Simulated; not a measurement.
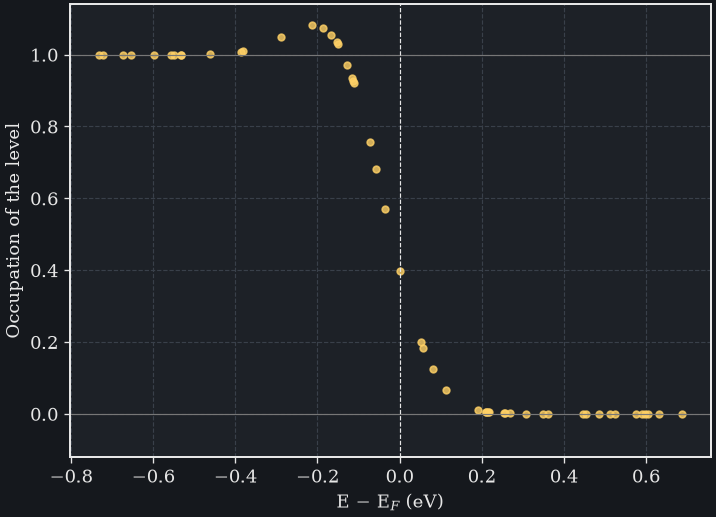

Occupations of the one-electron levels of the k mesh against their energy, from a run on Li₃Ca, space group I4/mmm (No. 139), 4 atoms in the cell, with the program.

Q: Which smearing scheme was used (Fermi-Dirac, Gaussian, Methfessel-Paxton or cold), and about what width?

A: cold (Marzari-Vanderbilt) smearing with a width of 0.15 eV. The occupations overshoot 1 below the Fermi level (up to 1.08) but never turn negative, and they are not symmetric about it.

The run behind this (4 atoms in its input) took 2.5 s (wall time) on one thread of Arm Neoverse V1. The host was shared, and the program was a development build.
